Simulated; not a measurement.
## Energy of Al$_{2}$O$_{3}$ along a strain of the cell

System: Al$_{2}$O$_{3}$ (P-6m2, 5 atoms in the cell).
Method: DFT LDA+D3(BJ), scalar-relativistic, plane waves, PAW, PAW set soft_1, no spin polarisation.

The 7 runs differ only in the geometry, by a strain of the cell at fixed fractional positions. Against run 4, the strain is εzz = η. The structure derives from a Materials Project entry.

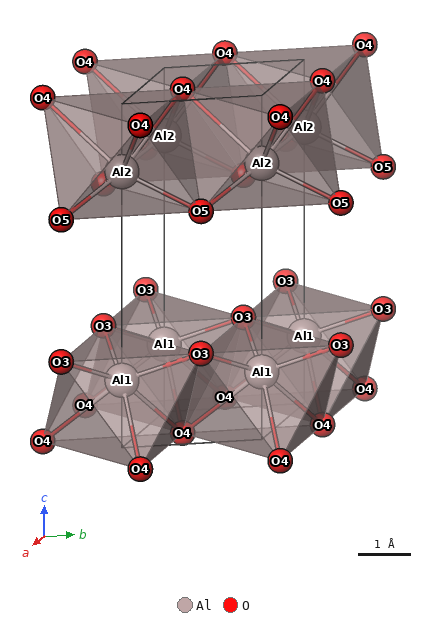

Figure 1. The structure of run 4 (polyhedral view of the cell of the calculation, seen slightly off an axis; polyhedra are completed across the faces of the cell; atoms are numbered from 1 in the order of the input).

### Input of run 4
```yaml
crystal:
  lattice:
    - [2.7935, 0.0, 0.0]
    - [-1.39675, 2.4192419655, 0.0]
    - [0.0, 0.0, 6.9395197271]
  atoms:
    - { symbol: Al, position: [0.0, 0.0, 0.1965477898] }
    - { symbol: Al, position: [0.0, 0.0, 0.8034522102] }
    - { symbol: O, position: [0.3333333333, 0.6666666667, 0.2931655293] }
    - { symbol: O, position: [0.6666666667, 0.3333333333, 0.0] }
    - { symbol: O, position: [0.3333333333, 0.6666666667, 0.7068344707] }
basis:
  ecutwfc: 520.0
kpoints:
  mp_grid: { grid: [9, 9, 4] }
hamiltonian:
  xc: lda
  pseudopotentials: { kind: paw, paw: { folder: soft_1 } }
  dispersion: d3bj
scf:
  occupations: { method: gaussian, width: 0.05 }
output:
  forces: true
  stress: true
  eigenvalues: true
```

Command:
```bash
dft run input.yaml --threads 1 --pin off --max-ram 2048MiB --backend cpu --events-out ev --progress --plain --runs-dir out
```

Lattice vectors (Å) and fractional positions of run 4:
```
   2.793500    0.000000    0.000000
  -1.396750    2.419242    0.000000
   0.000000    0.000000    6.939520
Al  0.000000  0.000000  0.196548
Al  0.000000  0.000000  0.803452
O   0.333333  0.666667  0.293166
O   0.666667  0.333333  0.000000
O   0.333333  0.666667  0.706834
```

Run 6 differs from it as follows:
```diff
-    - [0.0, 0.0, 6.9395197271]
+    - [0.0, 0.0, 7.3559]
```

### Results, with one run withheld

```tsv
run	strain parameter η (%)	free energy per atom, from the lowest run given (meV)	pressure (GPa)	gap on the mesh (eV)
1	−8.9995	100.25	24.05	4.68
2	−6.0007	44.10	16.72	4.87
3	−3.0005	11.68	10.49	5.01
4	0.0000	0.00	5.18	5.09
5	2.9999	6.47	0.67	5.13
6	6.0001	?	?	?
7	9.0003	65.36	−6.45	4.91
```

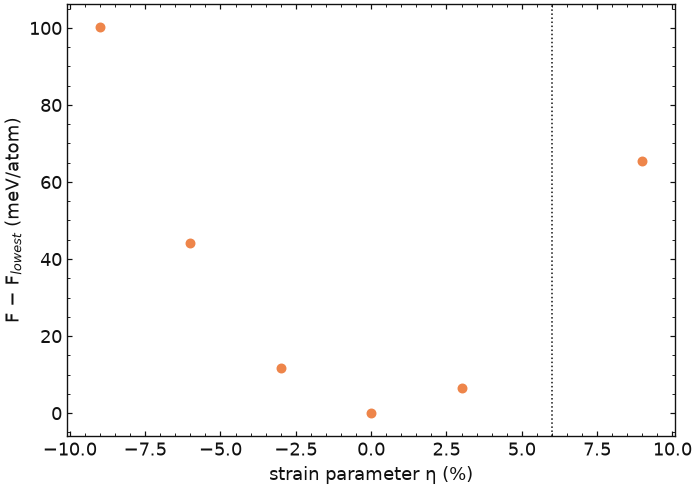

Figure 2. Free energy per atom of the runs given; the dotted line marks run 6.

Fit the runs given and predict run 6.

A cubic polynomial in the coordinate, fitted to the 6 runs given, misses them by at most 0.14 meV per atom. With x = η + 1.0001, it reads F = 1.625 − 2.794 x + 1.0691 x² − 0.015258 x³ (meV per atom). At run 6 it gives 29.22 meV per atom, and the run itself gives 28.89. The fit has its minimum at η = 0.3454 %. The gap on the mesh lies between 4.68 eV (run 1) and 5.13 eV (run 5); run 6 has 5.11 eV. These are gaps of this functional on this mesh, which can miss the band edges; they aren't the measured gap.

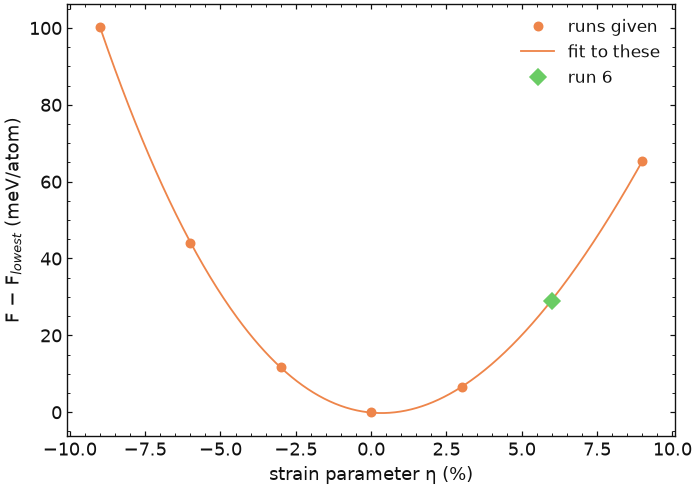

Figure 3. The fit and the withheld run.

### Output, shortened to warnings, some set-up lines, iterations and results (run 6)
```
Warning: [file] the record states the generating functional pbe (its physics header spells it `PBE`), which answers neither for hamiltonian.xc's functional nor for the lda family's — results may be inconsistent (PPs are generated against a specific XC)
Warning: [file] the record states the generating functional pbe (its physics header spells it `PBE`), which answers neither for hamiltonian.xc's functional nor for the lda family's — results may be inconsistent (PPs are generated against a specific XC)
Warning: the engine holds no damping parameters fitted to this dispersion correction and functional, so the run takes those fitted to pbe (hamiltonian.dispersion, under Limitations)
Basis set: ecut = 520 eV, 1359 PW (Γ)
Symmetry: 12 space group operations
k-points: 36 of 324 (time reversal used)
Initial density: superposition of atomic densities (chi_scale 0.1, normalization cell, long waves kept (reshape's long-wave potential 0.24 eV rms))
[...]
SCF iter   1: F=—  HF=-2701.538825 eV  |F-HF|=—  |Δ(HF+E_count)|=         —  Δρ=1.15e-1  dr2=6.31e0  ethr=3.10e-3  ⟨swp⟩=6.3  Hψ=3695  notcnv=0
SCF iter   2: F=—  HF=-2699.582205 eV  |F-HF|=—  |Δ(HF+E_count)|=    1.96e0  Δρ=3.20e-2  dr2=3.27e-1  ethr=3.10e-3  ⟨swp⟩=3.0  Hψ=1589  notcnv=0  defer=36
SCF iter   3: F=—  HF=-2699.478894 eV  |F-HF|=—  |Δ(HF+E_count)|=   1.03e-1  Δρ=1.10e-2  dr2=3.95e-2  ethr=1.36e-3  ⟨swp⟩=2.8  Hψ=1015  notcnv=0  defer=36
SCF iter   4: F=—  HF=-2699.468777 eV  |F-HF|=—  |Δ(HF+E_count)|=   1.01e-2  Δρ=1.15e-3  dr2=7.08e-4  ethr=1.65e-4  ⟨swp⟩=3.0  Hψ=1107  notcnv=0  defer=36
SCF iter   5: F=—  HF=-2699.468598 eV  |F-HF|=—  |Δ(HF+E_count)|=   1.78e-4  Δρ=4.23e-4  dr2=6.72e-5  ethr=2.95e-6  ⟨swp⟩=2.1  Hψ=920  notcnv=0
SCF iter   6: F=—  HF=-2699.468581 eV  |F-HF|=—  |Δ(HF+E_count)|=   1.73e-5  Δρ=1.12e-4  dr2=2.20e-6  ethr=2.80e-7  ⟨swp⟩=2.0  Hψ=897  notcnv=0
SCF iter   7: F=-2699.468581 eV  HF=-2699.468581 eV  |F-HF|=3.49e-9  |Δ(HF+E_count)|=   2.42e-7  Δρ=1.08e-5  dr2=2.36e-8  ethr=4.17e-10  ⟨swp⟩=5.2  Hψ=3383  notcnv=0
SCF 1 converged in 7 iterations: F = -2699.468581 eV  dr2 = 2.36e-8
SCF converged after 7 iterations
Free energy (F): -2699.468581 eV
Harris-Foulkes:  -2699.468581 eV  (|F-HF|=3.49e-9)
Internal energy: -2699.468581 eV  (E = F + TS)
E sigma→0 (E₀):  -2699.468581 eV
Fermi energy:    7.561532 eV
--- Per-component energies (eV) ---
  E_band       = -28.842702
  E_kinetic    = 564.350066
  E_local      = -1274.173003  (includes V_loc(G=0)·N_el)
  E_nonlocal   = 184.372512
  E_hartree    = 488.339752
  E_xc         = -290.732955
  E_vxc        = -336.652114  (∫ρ·V_xc dr)
  E_paw        = -1347.859839  (= ΣΔE_a)
  E_vpaw       = -143.418259  (= ΣTr[D̂ρ^β])
  E_aug_tail   = 0.000670  (compensation charges beyond the density's cutoff)
  E_ewald      = -1023.153458
  E_disp       = -1.014522  (pairwise vdW)
  E_core_change = 0.402198  (= ΣΔE_core)
  E_smearing   = -0.000000  (= −TS)
  E_closure    = -0.000000  (closes the sum)
  Σ components = -2699.468581   (vs F -2699.468581, Δ=0.00e0)
--- Forces (eV/Å), atoms counted from 1 ---
  atom   1  Al     0.00000000     0.00000000    -0.82370459
  atom   2  Al     0.00000000     0.00000000     0.82370459
  atom   3  O     -0.00000000    -0.00000000    -0.51441827
  atom   4  O      0.00000000     0.00000000    -0.00000000
  atom   5  O     -0.00000000    -0.00000000     0.51441827
  max |Σ_I F_I| component: 3.33e-16 eV/Å
--- Stress (GPa, compression-positive) ---
        3.702151       0.000000      -0.000000
       -0.000000       3.702151       0.000000
       -0.000000       0.000000     -16.931637
  P = ⅓ Tr σ = -3.1758 GPa (-31.758 kbar)
```

Notes on the run: the PAW datasets were made with another functional; the dispersion correction has no parameters fitted for this combination and takes those fitted for PBE.

Cost: 7 timed runs behind this (LDA+D3(BJ) single point; inputs of 5 atoms) took 6.8 to 7.9 s of wall time each (median 7.4 s), on one thread of Arm Neoverse N1. The hosts were shared, and the program was a development build.
